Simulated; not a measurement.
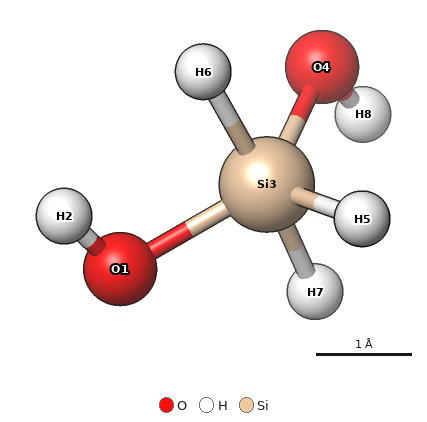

Fig. 1: The starting structure (ball-and-stick view, seen at a tilt; atoms are numbered from 1 in the order of the input).

Geometry relaxation, with input and output: SiH₅O₂ (charge −1)

SiH₅O₂, charge −1, computed with RKS PBE0-D4/def2-TZVPD.

Figures and captions count atoms from 1; the log counts them from 0 in places.

What the program printed:
```
Functional definition: PBE0
  name "PBE0"
  cite "Adamo & Barone, J. Chem. Phys. 110, 6158 (1999) doi:10.1063/1.478522"
  cite "Perdew, Burke & Ernzerhof, Phys. Rev. Lett. 77, 3865 (1996) doi:10.1103/PhysRevLett.77.3865"
  parent pbe
  parameter a = 0.25
  parameter kappa = 0.804
  parameter beta = 0.06672455060314922
  exchange = (1 - a)*pbe_x(kappa = kappa, mu = beta*pi^2/3) + a*exact_x
  correlation = pbe_c(beta = beta)
919 factors; their error is unknown
mean field evaluation 1: about -12048.1323 eV, gradient 2.9e1 eV
mean field evaluation 2: about -12046.1534 eV, gradient 4.6e1 eV
mean field evaluation 4: about -12049.6189 eV, gradient 5.3e-1 eV
mean field evaluation 8: about -12049.6339 eV, gradient 1.9e-2 eV
mean field -12049.63387507 eV, -442.8158773738 hartree, gradient 4.7e-5 eV, S^2 0.000000; 0 other end points of the search recorded, 0 dependent functions left out
the calculation of the forces begins
reference -12049.63391694 eV, -442.8158789125 hartree; 18, 18 occupied and 150, 150 virtual orbitals, 919 factors
relax step   1: F+E_penalty+E_count = -12049.74803300 eV  Δ(F+E_penalty+E_count) = +0.000e0 eV  max|allowed force component| = 9.896e-1 eV/Å  Δτ_max = 0.0000 Å  (26 SCF iters, accepted)
these checks for a lower state are left out or cut short: starts, cluster_reference, orbital_swaps, neighbouring_geometries, increment
919 factors; their error is unknown
mean field evaluation 16: about -12049.6615 eV, gradient 1.9e0 eV
mean field -12049.68334604 eV, -442.8176953981 hartree, gradient 1.6e-5 eV, S^2 0.000000; 0 other end points of the search recorded, 0 dependent functions left out
the calculation of the forces begins
reference -12049.68338763 eV, -442.8176969268 hartree; 18, 18 occupied and 150, 150 virtual orbitals, 919 factors
relax step   2: F+E_penalty+E_count = -12049.79809000 eV  Δ(F+E_penalty+E_count) = -5.006e-2 eV  max|allowed force component| = 5.972e-1 eV/Å  Δτ_max = 0.0273 Å  (30 SCF iters, accepted)
these checks for a lower state are left out or cut short: starts, cluster_reference, orbital_swaps, neighbouring_geometries, increment
919 factors; their error is unknown
mean field -12049.70748825 eV, -442.8185826082 hartree, gradient 1.6e-5 eV, S^2 0.000000; 0 other end points of the search recorded, 0 dependent functions left out
the calculation of the forces begins
reference -12049.70752950 eV, -442.8185841241 hartree; 18, 18 occupied and 150, 150 virtual orbitals, 919 factors
relax step   3: F+E_penalty+E_count = -12049.82326845 eV  Δ(F+E_penalty+E_count) = -2.518e-2 eV  max|allowed force component| = 8.686e-2 eV/Å  Δτ_max = 0.0340 Å  (30 SCF iters, accepted)
these checks for a lower state are left out or cut short: starts, cluster_reference, orbital_swaps, neighbouring_geometries, increment
919 factors; their error is unknown
mean field evaluation 32: about -12049.7101 eV, gradient 2.9e-1 eV
mean field -12049.71015004 eV, -442.8186804271 hartree, gradient 1.5e-5 eV, S^2 0.000000; 0 other end points of the search recorded, 0 dependent functions left out
the calculation of the forces begins
reference -12049.71019125 eV, -442.8186819414 hartree; 18, 18 occupied and 150, 150 virtual orbitals, 919 factors
relax step   4: F+E_penalty+E_count = -12049.82617496 eV  Δ(F+E_penalty+E_count) = -2.907e-3 eV  max|allowed force component| = 6.027e-2 eV/Å  Δτ_max = 0.0144 Å  (30 SCF iters, accepted)
these checks for a lower state are left out or cut short: starts, cluster_reference, orbital_swaps, neighbouring_geometries, increment
919 factors; their error is unknown
mean field -12049.71205390 eV, -442.8187503926 hartree, gradient 1.5e-5 eV, S^2 0.000000; 0 other end points of the search recorded, 0 dependent functions left out
the calculation of the forces begins
reference -12049.71209499 eV, -442.8187519029 hartree; 18, 18 occupied and 150, 150 virtual orbitals, 919 factors
relax step   5: F+E_penalty+E_count = -12049.82842742 eV  Δ(F+E_penalty+E_count) = -2.252e-3 eV  max|allowed force component| = 8.991e-2 eV/Å  Δτ_max = 0.0287 Å  (31 SCF iters, accepted)
these checks for a lower state are left out or cut short: starts, cluster_reference, orbital_swaps, neighbouring_geometries, increment
919 factors; their error is unknown
mean field -12049.71277116 eV, -442.8187767514 hartree, gradient 1.5e-5 eV, S^2 0.000000; 0 other end points of the search recorded, 0 dependent functions left out
the calculation of the forces begins
reference -12049.71281219 eV, -442.8187782591 hartree; 18, 18 occupied and 150, 150 virtual orbitals, 919 factors
relax step   6: F+E_penalty+E_count = -12049.82923955 eV  Δ(F+E_penalty+E_count) = -8.121e-4 eV  max|allowed force component| = 4.268e-2 eV/Å  Δτ_max = 0.0190 Å  (30 SCF iters, accepted)
these checks for a lower state are left out or cut short: starts, cluster_reference, orbital_swaps, neighbouring_geometries, increment
919 factors; their error is unknown
mean field -12049.71311502 eV, -442.8187893880 hartree, gradient 1.5e-5 eV, S^2 0.000000; 0 other end points of the search recorded, 0 dependent functions left out
the calculation of the forces begins
reference -12049.71315599 eV, -442.8187908938 hartree; 18, 18 occupied and 150, 150 virtual orbitals, 919 factors
relax step   7: F+E_penalty+E_count = -12049.82958884 eV  Δ(F+E_penalty+E_count) = -3.493e-4 eV  max|allowed force component| = 1.441e-2 eV/Å  Δτ_max = 0.0078 Å  (32 SCF iters, accepted)
these checks for a lower state are left out or cut short: starts, cluster_reference, orbital_swaps, neighbouring_geometries, increment
919 factors; their error is unknown
mean field evaluation 64: about -12049.7131 eV, gradient 1.5e-5 eV
mean field -12049.71313381 eV, -442.8187900786 hartree, gradient 1.5e-5 eV, S^2 0.000000; 0 other end points of the search recorded, 0 dependent functions left out
the calculation of the forces begins
reference -12049.71317479 eV, -442.8187915844 hartree; 18, 18 occupied and 150, 150 virtual orbitals, 919 factors
relax step   8: F+E_penalty+E_count = -12049.82961202 eV  Δ(F+E_penalty+E_count) = -2.317e-5 eV  max|allowed force component| = 5.662e-3 eV/Å  Δτ_max = 0.0018 Å  (31 SCF iters, accepted)
these checks for a lower state are left out or cut short: starts, cluster_reference, orbital_swaps, neighbouring_geometries, increment
919 factors; their error is unknown
mean field -12049.71312791 eV, -442.8187898618 hartree, gradient 1.5e-5 eV, S^2 0.000000; 0 other end points of the search recorded, 0 dependent functions left out
the calculation of the forces begins
reference -12049.71316888 eV, -442.8187913676 hartree; 18, 18 occupied and 150, 150 virtual orbitals, 919 factors
relax step   9: F+E_penalty+E_count = -12049.82961391 eV  Δ(F+E_penalty+E_count) = -1.890e-6 eV  max|allowed force component| = 2.504e-3 eV/Å  Δτ_max = 0.0006 Å  (31 SCF iters, accepted)
```

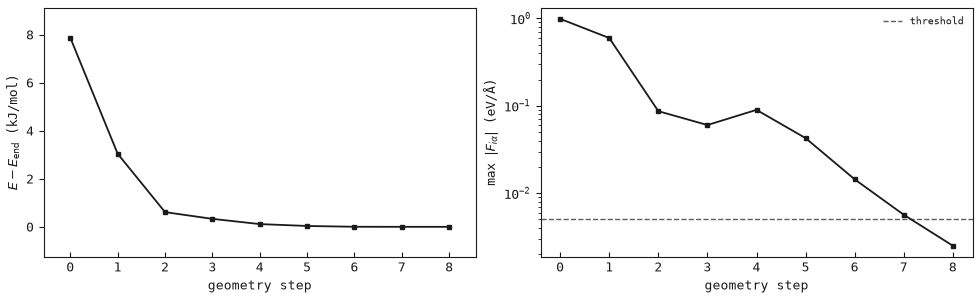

Fig. 2: Progress of the relaxation, step by step (the first geometry is step 0 here and step 1 in the log).

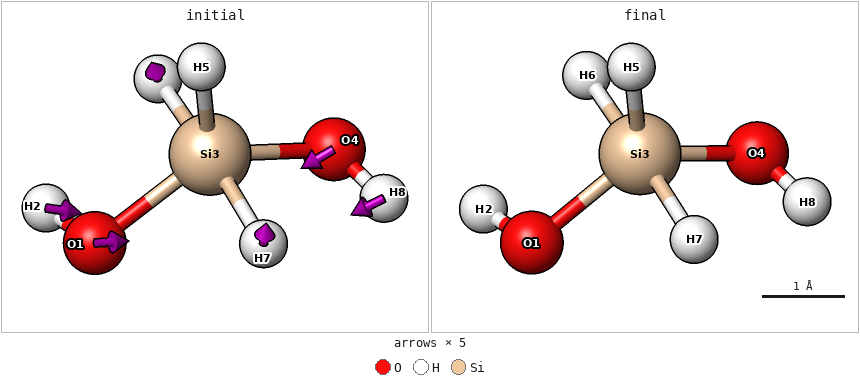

Fig. 3: Before (left) and after (right) the relaxation, at one scale (ball-and-stick view, seen at a tilt). The pink arrows give the displacements, magnified 5 times. The largest moves after the best rigid fit, 0.096 Å, are those of H2 and H8. Largest moves by element: H 0.096 Å, O 0.096 Å, Si 0.010 Å. Among the contacts that change: O1–Si3 1.784 → 1.721 Å, Si3–H5 1.546 → 1.531 Å, O1–H2 0.974 → 0.961 Å, Si3–H6 1.585 → 1.581 Å. Among the angles that change: O1–Si3–O4 130.9° → 125.9°, H6–Si3–H7 171.0° → 175.2°, O1–Si3–H5 114.5° → 117.0°. Over 8 geometry steps the energy falls by 7.87 kJ/mol. Largest force component: 0.99 eV/Å at the start, 0.0025 eV/Å at the end. (Atoms are counted from 1 in the order of the input.)

```
919 factors; their error is unknown
mean field -12049.71312791 eV, -442.8187898618 hartree, gradient 1.5e-5 eV, S^2 0.000000; 1 other end points of the search recorded, 0 dependent functions left out
the calculation of the forces begins
reference -12049.71316888 eV, -442.8187913676 hartree; 18, 18 occupied and 150, 150 virtual orbitals, 919 factors
Total energy: -12049.82965488 eV, -442.8230721490 hartree
Atom 0 at    -0.938424     0.228822    -1.303645 Å, force    -0.001078    -0.000151     0.000150 eV/Å
Atom 1 at    -0.610755     1.032698    -1.716377 Å, force     0.000628     0.000213    -0.000627 eV/Å
Atom 2 at    -0.108586     0.104888     0.198427 Å, force     0.001141    -0.000979    -0.001947 eV/Å
Atom 3 at     1.402302    -0.676915     0.455764 Å, force     0.000594     0.000605     0.000637 eV/Å
Atom 4 at    -0.775459     0.749067     1.417258 Å, force    -0.001363     0.001323     0.002504 eV/Å
Atom 5 at     0.695579     1.423033    -0.141185 Å, force     0.000289     0.000295    -0.000245 eV/Å
Atom 6 at    -0.855262    -1.268774     0.432961 Å, force    -0.000155    -0.000590    -0.000036 eV/Å
Atom 7 at     1.190504    -1.592720     0.656697 Å, force    -0.000057    -0.000717    -0.000436 eV/Å
Dipole moment:     0.102047    -0.098589    -0.186522 e Å
```

Trajectory as extended XYZ (Å, eV, eV/Å), 9 frames, from step=1 to step=9:
```
8
Properties=species:S:1:pos:R:3:forces:R:3 step=1 energy=-12049.74803
O    -1.0164    0.2760   -1.3321    0.7255   0.4136   0.5596
H    -0.6807    1.0956   -1.7374   -0.2037  -0.5375   0.2963
Si   -0.1043    0.1008    0.1906    0.2472  -0.2399  -0.4518
O     1.4532   -0.6979    0.5338   -0.9896  -0.1571  -0.0769
H    -0.7774    0.7509    1.4207    0.1198  -0.1154  -0.2187
H     0.7359    1.3908   -0.1883   -0.1369  -0.2120   0.0614
H    -0.8357   -1.2942    0.3708    0.1199   0.2278  -0.0302
H     1.2254   -1.6219    0.7417    0.1177   0.6206  -0.1397
8
Properties=species:S:1:pos:R:3:forces:R:3 step=2 energy=-12049.79809
O    -1.0013    0.2691   -1.3182    0.3969   0.0820   0.4608
H    -0.6713    1.0839   -1.7146   -0.0602  -0.1397   0.0593
Si   -0.1033    0.0996    0.1886    0.2162  -0.2066  -0.3936
O     1.4367   -0.6895    0.5224   -0.5972   0.1088  -0.0973
H    -0.7699    0.7437    1.4071    0.0216  -0.0214  -0.0399
H     0.7275    1.3770   -0.1868   -0.0235   0.0107   0.0186
H    -0.8267   -1.2814    0.3680   -0.0017   0.0147   0.0277
H     1.2083   -1.6023    0.7333    0.0477   0.1514  -0.0356
8
Properties=species:S:1:pos:R:3:forces:R:3 step=3 energy=-12049.82327
O    -0.9759    0.2571   -1.2991    0.0664  -0.0605   0.0395
H    -0.6487    1.0667   -1.6989   -0.0040   0.0327  -0.0383
Si   -0.0993    0.0964    0.1818   -0.0031  -0.0041   0.0035
O     1.4120   -0.6789    0.5017   -0.0421   0.0471  -0.0761
H    -0.7641    0.7379    1.3966   -0.0236   0.0246   0.0444
H     0.7138    1.3886   -0.1794    0.0582   0.0869  -0.0052
H    -0.8268   -1.2784    0.3865   -0.0675  -0.0835   0.0191
H     1.1889   -1.5893    0.7107    0.0157  -0.0431   0.0130
8
Properties=species:S:1:pos:R:3:forces:R:3 step=4 energy=-12049.82618
O    -0.9665    0.2493   -1.2986    0.0369  -0.0235  -0.0228
H    -0.6437    1.0600   -1.7005   -0.0023   0.0148  -0.0264
Si   -0.1008    0.0965    0.1836   -0.0314   0.0412   0.0603
O     1.4089   -0.6756    0.4905   -0.0055  -0.0224  -0.0475
H    -0.7663    0.7404    1.4003   -0.0088   0.0057   0.0144
H     0.7163    1.3966   -0.1708    0.0059   0.0467  -0.0061
H    -0.8390   -1.2798    0.3939   -0.0112  -0.0322   0.0212
H     1.1910   -1.5873    0.7015    0.0163  -0.0302   0.0070
8
Properties=species:S:1:pos:R:3:forces:R:3 step=5 energy=-12049.82843
O    -0.9489    0.2388   -1.3006   -0.0012  -0.0045  -0.0569
H    -0.6286    1.0476   -1.7099    0.0010  -0.0113   0.0046
Si   -0.1030    0.1013    0.1894   -0.0524   0.0265   0.0899
O     1.4026   -0.6793    0.4700    0.0595  -0.0138  -0.0176
H    -0.7708    0.7440    1.4091    0.0107  -0.0041  -0.0159
H     0.7063    1.4195   -0.1569   -0.0139  -0.0478   0.0162
H    -0.8469   -1.2793    0.4169    0.0011   0.0366  -0.0076
H     1.1892   -1.5924    0.6820   -0.0047   0.0183  -0.0126
8
Properties=species:S:1:pos:R:3:forces:R:3 step=6 energy=-12049.82924
O    -0.9402    0.2319   -1.3034   -0.0140  -0.0105  -0.0214
H    -0.6173    1.0384   -1.7151    0.0080  -0.0104   0.0130
Si   -0.1082    0.1019    0.1959   -0.0055   0.0427   0.0216
O     1.4028   -0.6755    0.4597    0.0002  -0.0333  -0.0018
H    -0.7741    0.7482    1.4143   -0.0003  -0.0072  -0.0038
H     0.7014    1.4205   -0.1448   -0.0225  -0.0180   0.0050
H    -0.8596   -1.2737    0.4294    0.0365   0.0351  -0.0107
H     1.1951   -1.5916    0.6639   -0.0024   0.0015  -0.0020
8
Properties=species:S:1:pos:R:3:forces:R:3 step=7 energy=-12049.82959
O    -0.9382    0.2288   -1.3044   -0.0024   0.0012   0.0005
H    -0.6121    1.0340   -1.7160    0.0013  -0.0025  -0.0008
Si   -0.1082    0.1045    0.1977   -0.0079   0.0073   0.0144
O     1.4026   -0.6775    0.4555    0.0007   0.0005   0.0024
H    -0.7758    0.7495    1.4178    0.0068  -0.0072  -0.0127
H     0.6955    1.4219   -0.1415    0.0050   0.0065  -0.0016
H    -0.8546   -1.2684    0.4323   -0.0038  -0.0061   0.0004
H     1.1907   -1.5928    0.6585    0.0003   0.0003  -0.0025
8
Properties=species:S:1:pos:R:3:forces:R:3 step=8 energy=-12049.82961
O    -0.9387    0.2290   -1.3037    0.0007   0.0001  -0.0007
H    -0.6111    1.0328   -1.7169    0.0005  -0.0011   0.0012
Si   -0.1085    0.1048    0.1982   -0.0031   0.0028   0.0057
O     1.4024   -0.6770    0.4560   -0.0001  -0.0007  -0.0005
H    -0.7755    0.7491    1.4174    0.0012  -0.0009  -0.0020
H     0.6956    1.4229   -0.1409    0.0012   0.0004  -0.0019
H    -0.8554   -1.2685    0.4329    0.0005  -0.0021  -0.0011
H     1.1910   -1.5929    0.6569   -0.0008   0.0013  -0.0008
8
Properties=species:S:1:pos:R:3:forces:R:3 step=9 energy=-12049.82961
O    -0.9384    0.2288   -1.3036   -0.0011  -0.0002   0.0001
H    -0.6108    1.0327   -1.7164    0.0006   0.0002  -0.0006
Si   -0.1086    0.1049    0.1984    0.0011  -0.0010  -0.0019
O     1.4023   -0.6769    0.4558    0.0006   0.0006   0.0006
H    -0.7755    0.7491    1.4173   -0.0014   0.0013   0.0025
H     0.6956    1.4230   -0.1412    0.0003   0.0003  -0.0002
H    -0.8553   -1.2688    0.4330   -0.0002  -0.0006   0.0000
H     1.1905   -1.5927    0.6567   -0.0001  -0.0007  -0.0004
```

This output came from the following input.

The input:
```yaml
crystal:
  periodic: [false, false, false]
  atoms:
    - {symbol: O, position_ang: [-1.016445, 0.275965, -1.332107]}
    - {symbol: H, position_ang: [-0.680670, 1.095616, -1.737375]}
    - {symbol: Si, position_ang: [-0.104286, 0.100809, 0.190624]}
    - {symbol: O, position_ang: [1.453209, -0.697916, 0.533844]}
    - {symbol: H, position_ang: [-0.777391, 0.750870, 1.420745]}
    - {symbol: H, position_ang: [0.735853, 1.390846, -0.188296]}
    - {symbol: H, position_ang: [-0.835725, -1.294216, 0.370787]}
    - {symbol: H, position_ang: [1.225354, -1.621874, 0.741679]}
basis:
  gaussian: {orbitals: def2-TZVPD}
total_charge: -1
hamiltonian: {xc: pbe0, dispersion: d4}
relax: {f_tol: 0.005, max_steps: 200}
```

Run as:
```bash
dft run in.yaml --threads 4 --pin off --events-out ev --progress --plain --max-ram 9574MiB
```

Results in brief:

- outcome: converged
- total energy: −12049.8297 eV
- mean-field energy: −12049.7132 eV
- dispersion energy: −0.1165 eV
- SCF solution under orbital rotations: stable
- largest force (length of the vector) at the end: 0.003 eV/Å
- hardware: 4 threads of Arm Neoverse V1, 23 GiB of memory available, shared host
- wall time: 18 s (CPU time 64 s)
- peak memory: 0.34 GiB
